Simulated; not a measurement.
# Atoms in Nb₂B₃

Nb₂B₃ (space group Cmcm, No. 63); a = 3.309 Å, b = 19.488 Å and c = 3.129 Å. This is the relaxed structure, by r²SCAN.

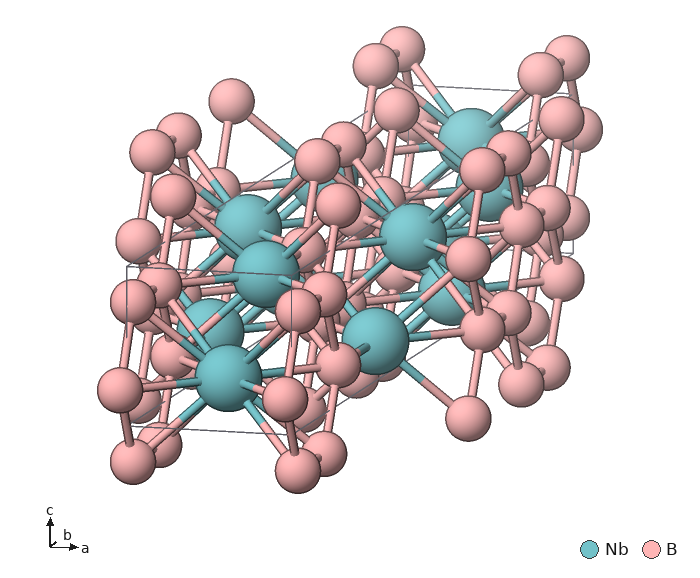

Thin lines mark the conventional cell. Atoms beyond the cell are drawn where they complete the neighbours of those inside.

Of the 8 Nb atoms in the cell, 4 have twelve B neighbours, 2.44–2.50 Å away. The other 4 have seven B neighbours, six at 2.37–2.39 Å and one at 2.58 Å. The bonds link all atoms into one three-dimensional net.

With 4 formula units in a cell of 201.7 Å³ the density is 7.19 g/cm³. The structure is taken as given: this run doesn't tell whether it is the form that the compound takes at room conditions.

Cost of the run (cell relaxation, r2SCAN, Nb2B3, 10 atoms, k-mesh 12×12×12, cutoff 500 eV): 3.7 min of wall time on 4 threads of Arm Neoverse V1, shared host.
